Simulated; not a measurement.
## SmB2 (P6/mmm): phonon inputs changed

Which inputs matter for the phonons of SmB2 (P6/mmm), and which break the run?

Calculated with an electronic-structure code; DFT PBEsol, scalar-relativistic, plane waves, PAW.

In doubt: a part-filled 4f shell, where there is one, can sit in one of many states, so energies may not be the lowest and differences between runs may mislead; derivatives with an open 4f shell can jump between states, which bears on forces and vibrations.

## Step 1: The structure

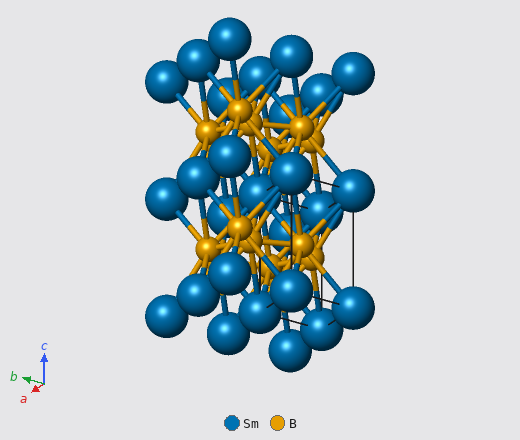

The cell as given, from a free direction (samarium blue, boron orange). 2×2×2 cells are drawn. Some periodic images of atoms are drawn too.

## Step 2: Linear response at the zone centre

The cell comes from relaxations at this level that are not shown. The zone centre comes first: it holds the modes that light can see, as far as symmetry allows. No field response is asked, since the mesh shows no gap.

Contents of input.yaml:

```yaml
crystal:
  lattice:
    - [3.2094846073, 0.0, 0.0]
    - [-1.6047423036, 2.7794952029, 0.0]
    - [0.0, 0.0, 4.0861234538]
  atoms:
    - { symbol: Sm, position: [0.0, 0.0, 0.0], spin: 5.91 }
    - { symbol: B, position: [0.3333333333, 0.6666666667, 0.5] }
    - { symbol: B, position: [0.6666666667, 0.3333333333, 0.5] }
kpoints:
  mp_grid: { grid: [15, 15, 12] }
hamiltonian:
  xc: pbesol
scf:
  occupations: { method: gaussian, width: 0.15 }
output:
  eigenvalues: true
  populations: true
magnetization:
  spin_polarized: true
phonons:
  method: dfpt
```

The run is started by

```
dft run input.yaml --threads 4 --pin off --max-ram 14336MiB --backend cpu --events-out ev --progress --plain --runs-dir out
```

Numbers of over 12 decimals in the logs are rounded to 6 here.

Output:

```text
Sm: projections on atomic orbitals take those of the free atom [Kr 4d10] 4f6 5s2 5p6 5d0 6s2, of charge +0.00 (hamiltonian.pseudopotentials.projection_atoms); the dataset's partial waves leave at most 1.0e-3 of an orbital's norm unspanned inside its sphere
band count auto-derived: 19 (N_el = 22.0; filled up to band 11; 18 by the electrons, moments and atoms)
zone centre: on kpoints.mp_grid the ground state, and the responses unless they are solved on pairs of k-points, stand on 448 of the mesh's 2700 k-points, reduced under 4 symmetry operations, with k and −k counted as one. Each operation leaves every solved displacement unchanged or reverses it
Engine: dft, aarch64-unknown-linux-gnu
Pseudopotentials: kind: paw
Pseudopotential: Sm, paw, valence charge 16, recommended cutoff 420 eV (normal), Sm.paw
Pseudopotential: B, paw, valence charge 3, recommended cutoff 420 eV (normal), B.paw
Functional definition: PBEsol
  exchange = pbesol_x
  correlation = pbesol_c
Crystal: 3 atoms, lattice volume = 36.451 Å³
Basis set: ecut = 420 eV, 745 PW (Γ), exchange–correlation on 48×48×60 points (8 copies of the dense FFT grid, shifted against one another)
Bands: 19, of which v1, the nominal top of the filled ones, is band 11 counted from 1 (10 counted from 0)
Symmetry: 24 space group operations
Space group: P6/mmm (ITA 191), of the structure as read, at distance tolerance 3.3e-5 Å
Magnetic group: BNS 191.233 (UNI 1463), of the structure as read, at distance tolerance 3.3e-5 Å
k-points: 189 of 2700
Non-local potential: Sm, projectors of the file, l = 0: 3, l = 1: 2, l = 2: 2, l = 3: 3
Non-local potential: B, projectors of the file, l = 0: 2, l = 1: 2, l = 2: 1
PAW form: soft (Blöchl's): semilocal exchange-correlation on the pseudo side does not see the compensation charge
PAW frozen core: Sm, regenerated for the run's functional, and the local potential with it (the file was generated under x = pbe(κ = 0.804, μ = 0.219515), c = pbe(β = 0.066725))
PAW frozen core: B, regenerated for the run's functional, and the local potential with it (the file was generated under x = pbe(κ = 0.804, μ = 0.219515), c = pbe(β = 0.066725))
PAW one-centre angular grid: Sm, 590 points (default); XC on 64 Gauss nodes
PAW one-centre angular grid: B, 110 points (default); XC on 64 Gauss nodes
Initial density: superposition of atomic densities (chi_scale 0.1, normalization cell, long waves kept (reshape's long-wave potential 0.00 eV rms))
Starting moments: Σ|m| = 5.91 μB on 1 of 3 sites
Initial wavefunctions: pseudopotential atomic-orbital guess
Functional: x = pbesol(κ = 0.804, μ = 0.123457), c = pbesol(β = 0.046)
SCF 1 converged in 14 iterations: F = -8451.065293 eV  dr2 = 1.05e-8
  greatest PAW one-centre occupation: 0.990 electrons in one spin orbital (limit 2), on the Sm atom at site 0 (counted from 0), in its partial waves of l = 0
a single point of the input's cell can leave the moments in the input for a lower state (scf.lower_state_search): this run first made a single point of its cell. This run's own SCFs start from the density of the state that the single point found, with the moments in the input. The single point stayed on the moments in the input.
k-points: 448 of 2700 (irreducible under 4 space group operations, time reversal used)
Initial density: read from a saved state, or passed on in memory by an earlier SCF of this step, an earlier step, the calling program or the single point that the run made first
Stability of the state it starts from, as read at its close in the collinear treatment: not read negative (Ritz values of 1 − χ₀K, real part plus size of imaginary part, from 0.33 to 0.44, by its mixing steps under the symmetry group of the SCF that read it); its run was given moments
Starting moments: Σ|m| = 5.91 μB on 1 of 3 sites; this step starts from the density that it was given
iter 1 solved again at ethr=1.10e-8 eV; its pass at ethr=3.10e-3 eV (dr2=2.42e-6 eV) is discarded
SCF iter   1: F=—  HF=-8451.065293 eV  |F-HF|=—  |Δ(HF+E_count)|=         —  Δρ=5.94e-7 (↑5.94e-7 ↓1.58e-7)  dr2=1.48e-10  dr2_m=3.31e-11  M=5.700 μB ∫|m|=5.899 μB  β_m=0.65  ethr=1.10e-8  ⟨swp⟩=3.7  Hψ=127668  notcnv=0
preconditioner: auto → none  [metal: Δε(μ)=0.001 eV  Ē_g=10.796 eV  σ=0.150 eV  W_gap=0.00  n_scr=8 (ndim 8)  ℏωp=27.5 eV  f_vac=0.000  D(μ)=8.79/eV (n_scr^D=182)]
SCF iter   2: F=—  HF=-8451.065293 eV  |F-HF|=—  |Δ(HF+E_count)|=   9.60e-9  Δρ=1.99e-7 (↑1.99e-7 ↓1.48e-7)  dr2=8.78e-11  dr2_m=1.37e-12  M=5.700 μB ∫|m|=5.899 μB  β_m=0.37  ethr=1.00e-12  ⟨swp⟩=2.9  Hψ=33588  notcnv=0
SCF iter   3: F=—  HF=-8451.065293 eV  |F-HF|=—  |Δ(HF+E_count)|=  3.82e-11  Δρ=1.03e-7 (↑1.03e-7 ↓3.56e-8)  dr2=1.44e-12  dr2_m=1.21e-12  M=5.700 μB ∫|m|=5.899 μB  β_m=0.48  ethr=1.00e-12  ⟨swp⟩=2.3  Hψ=22945  notcnv=0
SCF iter   4: F=—  HF=-8451.065293 eV  |F-HF|=—  |Δ(HF+E_count)|=  1.46e-11  Δρ=1.48e-7 (↑1.48e-7 ↓2.55e-8)  dr2=6.52e-12  dr2_m=2.15e-12  M=5.700 μB ∫|m|=5.899 μB  β_m=0.50  ethr=1.00e-12  ⟨swp⟩=1.0  Hψ=17024  notcnv=0
SCF iter   5: F=—  HF=-8451.065293 eV  |F-HF|=—  |Δ(HF+E_count)|=  3.09e-11  Δρ=5.20e-8 (↑5.20e-8 ↓3.25e-8)  dr2=7.43e-13  dr2_m=4.60e-13  M=5.700 μB ∫|m|=5.899 μB  β_m=0.53  ethr=1.00e-12  ⟨swp⟩=1.5  Hψ=19929  notcnv=0
SCF iter   6: F=—  HF=-8451.065293 eV  |F-HF|=—  |Δ(HF+E_count)|=    0.00e0  Δρ=4.90e-8 (↑4.90e-8 ↓1.77e-8)  dr2=4.32e-13  dr2_m=3.30e-13  M=5.700 μB ∫|m|=5.899 μB  β_m=0.76  ethr=1.00e-12  ⟨swp⟩=1.0  Hψ=17024  notcnv=0
SCF iter   7: F=—  HF=-8451.065293 eV  |F-HF|=—  |Δ(HF+E_count)|=  1.82e-12  Δρ=1.31e-8 (↑1.31e-8 ↓9.13e-9)  dr2=2.22e-14  dr2_m=2.90e-14  M=5.700 μB ∫|m|=5.899 μB  β_m=0.79  ethr=1.00e-12  ⟨swp⟩=4.1  Hψ=66818  notcnv=0
SCF iter   8: F=—  HF=-8451.065293 eV  |F-HF|=—  |Δ(HF+E_count)|=         —  Δρ=1.56e-8 (↑1.56e-8 ↓3.20e-9)  dr2=4.39e-14  dr2_m=2.72e-14  M=5.700 μB ∫|m|=5.899 μB  β_m=0.79  ethr=1.00e-12  ⟨swp⟩=1.0  Hψ=17024  notcnv=0
Mixer restart at iter 8: flushing history
SCF iter   9: F=-8451.065293 eV  HF=-8451.065293 eV  |F-HF|=0.00e0  |Δ(HF+E_count)|=  1.82e-12  Δρ=2.94e-8 (↑2.94e-8 ↓4.68e-9)  dr2=2.13e-13  dr2_m=8.72e-14  M=5.700 μB ∫|m|=5.899 μB  ethr=1.00e-12  ⟨swp⟩=3.2  Hψ=56929  notcnv=0
SCF 2 converged in 9 iterations: F = -8451.065293 eV  dr2 = 2.13e-13
DFPT response loops at Γ: preconditioner auto → Kerker (q_TF=auto, 2.508 Å⁻¹) (partly filled bands, converged f_vac=0.000); β = 1.00, the filter's whole step (`scf.mixing.beta` (0.30) is not read by the response loops under this deck's `scf.mixing.preconditioner`; to damp them name `kerker` or `kerker_dos`, under which they read `scf.mixing.beta`, and type it under 1.00, their step now; both keys bind the ground state too); Broyden in place of MSR1
SCF converged after 9 iterations
Magnetization: 5.7005 μB (13.8502 up, 8.1498 down)
Absolute magnetization: 5.8998 μB (∫|ρ↑−ρ↓|, with the PAW one-centre terms)
Spin contamination: 0.1059 ħ² per cell (⟨S²⟩ above its minimum at these occupations)
Per-site moments (μB) at R_I (Å): [(5.369589, 1.137760), (-0.030289, 0.764361), (-0.030289, 0.764361)]
Free energy (F): -8451.065293 eV
Harris-Foulkes:  -8451.065293 eV  (|F-HF|=0.00e0)
Internal energy: -8450.966461 eV  (E = F + TS)
E sigma→0 (E₀):  -8451.015877 eV
Entropy (-TS):   -0.098833 eV (-32.944 meV/atom)
Fermi energy:    14.304517 eV
--- Per-component energies (eV) ---
  E_band       = 94.415430
  E_kinetic    = 442.565851
  E_local      = -1308.228957  (includes V_loc(G=0)·N_el)
  E_nonlocal   = 407.668624
  E_hartree    = 519.644399
  E_xc         = -244.908682
  E_vxc        = -275.994316  (∫ρ·V_xc dr)
  E_paw        = -6269.086671  (= ΣΔE_a)
  E_vpaw       = -210.884584  (= ΣTr[D̂ρ^β])
  E_aug_tail   = -0.000006  (compensation charges beyond the density's cutoff)
  E_ewald      = -1999.162198
  E_core_change = 0.541180  (= ΣΔE_core)
  E_smearing   = -0.098833  (= −TS)
  E_closure    = -0.000000  (closes the sum)
  Σ components = -8451.065293   (vs F -8451.065293, Δ=0.00e0)
--- Band table (eV; the first three rows and the last of 896) ---
  k-point 0 ↑: bands = [... 7 lower, 13.5780, 13.9256, 13.9256, 14.0150, 14.0150, 14.0189, 14.0189, 14.2316, ... 4 higher]
  k-point 1 ↑: bands = [... 7 lower, 13.5778, 13.8070, 13.8070, 14.0247, 14.0247, 14.1806, 14.1806, 14.2316, ... 4 higher]
  k-point 2 ↑: bands = [... 7 lower, 13.6627, 13.6924, 13.6924, 14.0413, 14.0413, 14.2316, 14.4343, 14.4343, ... 4 higher]
  k-point 447 ↓: bands = [... 7 lower, 13.6573, 14.5961, 17.4435, 17.4619, 17.7199, 17.7365, 17.7827, 17.9279, ... 4 higher]
--- Phonons (Γ-DFPT): 4 representative perturbations + reference, on 448 of 2700 k-points (Σ response iterations 12) ---
  k mesh reduced under 4 symmetry operations, with k and −k counted as one. Each operation leaves every solved displacement unchanged or reverses it
  ASR residual: 2.157e-5 → 0.000e0 eV/Å²; symmetrization residual: 2.420e-7 eV/Å²
  ASR residual per site (eV/Å²): 2.16e-5 8.32e-7 8.32e-7
  Γ frequencies (cm⁻¹): 0.00 0.00 0.00 277.32 277.32 317.88 558.89 558.89 590.89
  non-analytic LO–TO correction: not included (Born effective charges unavailable; polar crystals: no LO–TO splitting at Γ)
--- Löwdin populations: 3 sites ---
  site symbol       q [e]    m [muB]
     0     Sm     15.8351     5.7937
     1      B      3.0698    -0.0497
     2      B      3.0698    -0.0497
  spilling = 0.001151 (of n_electrons = 22.000000)
```

The job ended after 78 s (4 threads of Arm Neoverse V1, shared host; peak memory 1.8 GiB; 4.7 min of CPU time).

Numbers from this step:

```
magnetization                                           : 5.700 μB
absolute magnetization                                  : 5.900 μB
site moments                                            : 5.370, -0.03029, -0.03029 μB
volume per atom                                         : 12.15 Å³
gap on the k-mesh                                       : 0 eV
sum-rule residual before enforcement                    : 2.16e-5 eV/Å²
point group                                             : 6/mmm
highest optical mode at the zone centre (no LO-TO term) : 590.9 cm⁻¹
lowest optical zone-centre mode                         : 277.3 cm⁻¹
```

Patterns of degenerate modes are one choice out of their space. Modes at Γ, with each element's share of the kinetic energy:

```
mode  frequency (cm⁻¹)  symmetry  Sm %  B %
   1               0.0  acoustic    87   13
   2               0.0  acoustic    87   13
   3               0.0  acoustic    87   13
   4             277.3       E1u    13   87
   5             277.3       E1u    13   87
   6             317.9       A2u    13   87
   7             558.9       E2g     0  100
   8             558.9       E2g     0  100
   9             590.9       B1g     0  100
```

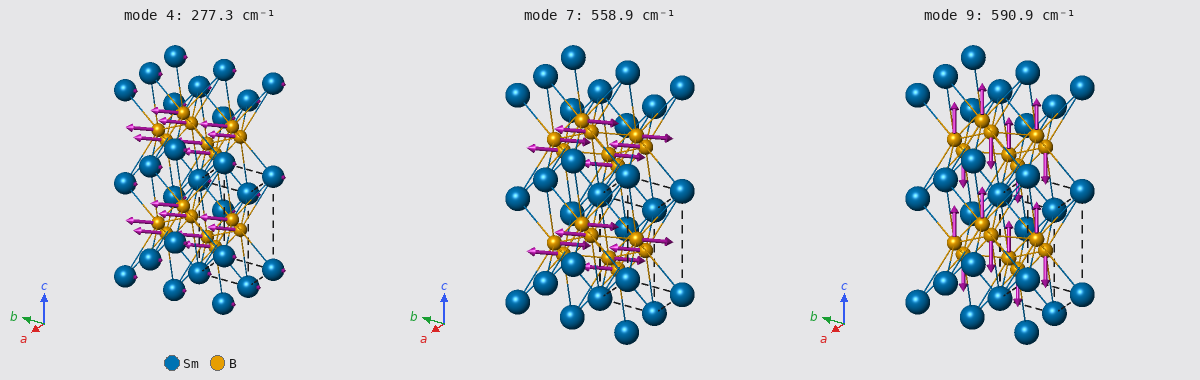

Displacement patterns of modes 4, 7 and 9 at Γ; arrows are exaggerated. 2×2×2 cells are drawn. Some periodic images of atoms are drawn too.

Before it was imposed, the acoustic sum rule was missed by 2.2e-5 eV/Å². Small misses are needed for a sound result but don't prove that mesh and cutoff are converged. The lowest optical mode is real, 277 cm⁻¹.

## Step 3: Phonons on a q mesh

Stability and thermal properties need the whole zone. Linear response on a 3×3×4 q mesh gives force constants as far as a supercell of that size would.

Edit input.yaml of step 2 so:

```diff
@@ -22 +22,9 @@
   method: dfpt
+  qmesh: [3, 3, 4]
+  temperatures: { t_max: 1000, t_step: 50 }
+  qpath:
+    path:
+      - [[0.0, 0.0, 0.0], [0.5, 0.0, 0.0], [0.33333333, 0.33333333, 0.0], [0.0, 0.0, 0.0], [0.0, 0.0, 0.5], [0.5, 0.0, 0.5], [0.33333333, 0.33333333, 0.5], [0.0, 0.0, 0.5]]
+      - [[0.5, 0.0, 0.5], [0.5, 0.0, 0.0]]
+      - [[0.33333333, 0.33333333, 0.5], [0.33333333, 0.33333333, 0.0]]
+    npoints: 10
```

Output:

```text
Warning: phonons: the dynamical matrix that this run interpolates holds no multipole term above the dipole-dipole one, and a site of this crystal is no centre of inversion, so its interpolated transverse optical and acoustic branches and sound speeds can stay off near Gamma, and the density of states and the thermodynamics with them. What a run solves at a wave vector of phonons.qpoints, Gamma apart, where the deck admits one, is free of this, and under fd what a larger phonons.supercell samples
[...]
Crystal: 3 atoms, lattice volume = 36.451 Å³
Basis set: ecut = 420 eV, 745 PW (Γ), exchange–correlation on 48×48×60 points (8 copies of the dense FFT grid, shifted against one another)
Bands: 19, of which v1, the nominal top of the filled ones, is band 11 counted from 1 (10 counted from 0)
Symmetry: 24 space group operations
[...]
k-points: 189 of 2700
[...]
Starting moments: Σ|m| = 5.91 μB on 1 of 3 sites
[...]
SCF 1 converged in 14 iterations: F = -8451.065293 eV  dr2 = 1.05e-8
[...]
SCF iter   9: F=-8451.065293 eV  HF=-8451.065293 eV  |F-HF|=1.82e-12  |Δ(HF+E_count)|=  3.64e-12  Δρ=5.77e-8 (↑5.77e-8 ↓7.49e-9)  dr2=1.17e-12  dr2_m=2.82e-13  M=5.700 μB ∫|m|=5.899 μB  ethr=1.00e-12  ⟨swp⟩=3.0  Hψ=23708  notcnv=0
SCF 2 converged in 9 iterations: F = -8451.065293 eV  dr2 = 1.17e-12
[...]
SCF iter   1: F=—  HF=-8451.065293 eV  |F-HF|=—  |Δ(HF+E_count)|=         —  Δρ=2.92e-7 (↑2.92e-7 ↓5.22e-8)  dr2=1.68e-11  dr2_m=9.49e-12  M=5.700 μB ∫|m|=5.899 μB  β_m=0.30  ethr=5.61e-9  ⟨swp⟩=4.0  Hψ=55048  notcnv=0
eigensolver tolerance schedule: the retry pair's looser diagonalisation over-reported the residual by 73575.08 of it (diagonalisation noise at 0.15 of the residual, at the tolerance the schedule requests for it); recorded, not acted on — ethr = c·dr2/N_el stays at c = 1.0e-1
SCF iter   2: F=—  HF=-8451.065293 eV  |F-HF|=—  |Δ(HF+E_count)|=   2.76e-8  Δρ=1.28e-6 (↑1.28e-6 ↓1.34e-7)  dr2=5.85e-10  dr2_m=1.39e-10  M=5.700 μB ∫|m|=5.899 μB  β_m=0.30  ethr=1.00e-12  ⟨swp⟩=2.8  Hψ=12933  notcnv=0
SCF iter   3: F=-8451.065293 eV  HF=-8451.065293 eV  |F-HF|=0.00e0  |Δ(HF+E_count)|=  3.09e-11  Δρ=2.16e-8 (↑2.16e-8 ↓1.75e-8)  dr2=8.69e-13  dr2_m=3.29e-14  M=5.700 μB ∫|m|=5.899 μB  ethr=1.00e-12  ⟨swp⟩=2.5  Hψ=21787  notcnv=0
SCF 3 converged in 3 iterations: F = -8451.065293 eV  dr2 = 8.69e-13
phonons: the bands overlap, so this run is a metal and interpolates without the dipole-dipole term. If the crystal is really an insulator or semiconductor, its LO-TO splitting is missing
NSCF: frozen V_eff on 189 k-points
[...]
DFPT response loops at q = (0, 0, 0) (fractional): preconditioner auto → Kerker (q_TF=auto, 2.508 Å⁻¹) (partly filled bands, converged f_vac=0.000); β = 1.00, the filter's whole step (`scf.mixing.beta` (0.30) is not read by the response loops under this deck's `scf.mixing.preconditioner`; to damp them name `kerker` or `kerker_dos`, under which they read `scf.mixing.beta`, and type it under 1.00, their step now; both keys bind the ground state too); Broyden in place of MSR1
[...]
SCF converged after 9 iterations
Magnetization: 5.7005 μB (13.8502 up, 8.1498 down)
Absolute magnetization: 5.8998 μB (∫|ρ↑−ρ↓|, with the PAW one-centre terms)
[...]
Per-site moments (μB) at R_I (Å): [(5.369589, 1.137760), (-0.030289, 0.764361), (-0.030289, 0.764361)]
Free energy (F): -8451.065293 eV
[...]
Internal energy: -8450.966461 eV  (E = F + TS)
E sigma→0 (E₀):  -8451.015877 eV
Entropy (-TS):   -0.098833 eV (-32.944 meV/atom)
Fermi energy:    14.304517 eV
[...]
--- Band table (eV; the first three rows and the last of 378) ---
  k-point 0 ↑: bands = [... 7 lower, 13.5780, 13.9256, 13.9256, 14.0149, 14.0149, 14.0189, 14.0189, 14.2316, ... 4 higher]
  k-point 1 ↑: bands = [... 7 lower, 13.5778, 13.8070, 13.8070, 14.0247, 14.0247, 14.1806, 14.1806, 14.2316, ... 4 higher]
  k-point 2 ↑: bands = [... 7 lower, 13.6627, 13.6924, 13.6924, 14.0413, 14.0413, 14.2316, 14.4343, 14.4343, ... 4 higher]
  k-point 188 ↓: bands = [... 7 lower, 14.8225, 14.8225, 17.4645, 17.6302, 17.6302, 17.7612, 17.7612, 17.7739, ... 4 higher]
--- Phonons (Γ-DFPT): 4 representative perturbations + reference (Σ response iterations 12) ---
  ASR residual: 4.759e-5 → 0.000e0 eV/Å²; symmetrization residual: 3.204e-7 eV/Å²
  ASR residual per site (eV/Å²): 4.76e-5 2.52e-6 2.52e-6
  Γ frequencies (cm⁻¹): 0.00 0.00 0.00 277.32 277.32 317.88 558.89 558.89 590.89
--- Phonons (arbitrary-q DFPT): 9 irreducible q on the 3×3×4 mesh ---
  q = [0.0000, 0.0000, 0.0000] (star 1, of the zone-centre solve; hermiticity 7.37e-8, symmetrization 3.48e-11): -0.00 -0.00 0.00 277.32 277.32 317.88 558.89 558.89 590.89
  q = [0.0000, 0.0000, 0.2500] (star 2, 4 solved perturbations in 2184 linear systems a pass and spin channel, the states on 768 of 2700 k-point pairs; hermiticity 8.70e-8, symmetrization 1.64e-9): 76.35 76.35 103.64 269.90 269.90 335.18 545.09 545.09 570.02
[...]
q = [0.0000, 0.3333, 0.0000] (star 6, 6 solved perturbations on 840 of 2700 k-point pairs; hermiticity 6.01e-8, symmetrization 2.75e-10): 74.73 112.38 134.58 383.43 393.82 495.66 541.94 582.32 640.94
[...]
sum rule: each row above includes the acoustic sum rule's correction from the zone centre's row sums; it moved no ω² by more than (0.29 cm⁻¹)²
  mesh force constants: q→R imaginary residual 0.00e0; ASR residual 4.759e-5 → 0.000e0 eV/Å²; symmetrization residual 1.243e-14 eV/Å²
  interpolated dispersion: 93 rows × 9 modes
  density of states and harmonic sums: on the 24×24×16 q-mesh, interpolated from the force constants of a 3×3×4 supercell (no non-analytic term)
  largest difference from the sums on the solved wave vectors: F 1.90e-2 eV, S 2.61e-5 and C_V 7.15e-6 eV/K
  zero-point energy: 0.206463 eV/cell   skipped modes (ω ≤ 0): 3   left out of the sums: 3.62e-5 of the cell's modes: C_V's classical limit lies that fraction below 3 k_B per atom; for a crystal, a wire or a layer, F and S can be off by more, and a phonons.interpolated_qmesh denser along its periods is the remedy for the sampling
--- Löwdin populations: 3 sites ---
  site symbol       q [e]    m [muB]
     0     Sm     15.8351     5.7937
     1      B      3.0698    -0.0497
     2      B      3.0698    -0.0497
  spilling = 0.001151 (of n_electrons = 22.000000)
```

Wall time 16 min (4 threads); peak memory 4.9 GiB; 63 min of CPU time.

This step gave:

| Quantity | Value |
| --- | --- |
| sum-rule residual before enforcement | 4.76e-5 eV/Å² |
| lowest frequency on the path | 0 cm⁻¹ |
| highest frequency on the path or at a solved wavevector | 650.4 cm⁻¹ |
| mean frequency | 370.1 cm⁻¹ |
| Debye temperature (second moment) | 785 K |
| logarithmic mean frequency | 291.8 cm⁻¹ |
| lowest mode on the q mesh (acoustic modes at Γ apart) | 74.73 cm⁻¹ |
| zero-point energy per atom | 68.82 meV |
| heat capacity at 300 K | 18.60 J/(mol atoms K) |
| vibrational entropy at 300 K | 20.24 J/(mol atoms K) |
| edges of the widest gap between branches, on path and mesh | 149, 260.1 cm⁻¹ |

Frequencies (cm⁻¹) solved at each irreducible wavevector; negative means imaginary. Frequencies by wavevector, by row:

```
q in reciprocal lattice units  star  mode 1  mode 2  mode 3  mode 4  mode 5  mode 6  mode 7  mode 8  mode 9
                        0 0 0     1       0       0       0   277.3   277.3   317.9   558.9   558.9   590.9
                     0 0 0.25     2    76.3    76.3   103.6   269.9   269.9   335.2   545.1   545.1     570
                     0 0 -0.5     1   113.2   113.2   141.1   260.1   260.1   358.2   541.7   541.7   573.6
                   0 0.3333 0     6    74.7   112.4   134.6   383.4   393.8   495.7   541.9   582.3   640.9
                0 0.3333 0.25    12      90    94.3   126.6   378.4   395.9   497.2   538.8     585   638.6
                0 0.3333 -0.5     6    88.5   103.2   109.4   378.8   397.8   500.5   543.9   584.6   635.3
              0.3333 0.3333 0     2   118.5   125.3   125.3   471.6   471.6     548     548   581.1     582
           0.3333 0.3333 0.25     4   109.3   121.8   121.8   462.1   462.1   556.7   556.7   571.6   578.1
           0.3333 0.3333 -0.5     2    89.2     117     117   456.8   456.8   556.8   565.2   565.2   574.1
```

Symmetry leaves 9 wavevectors to solve. The lowest mode among them, the acoustic zeros apart, lies at q = (0, 0.333, 0) and is real, 74.7 cm⁻¹.

(Part 1 of 2 ends here.)

[Logs are printed without paths, hosts, clocks, repeated set-up lines and the standing remarks that a program may print on its own settings, such as how far it seeks lower states.]

[Hosts, paths, dates, database ids (printed as entryN), source tags and the programs' standing remarks are cut or masked in the printed files.]
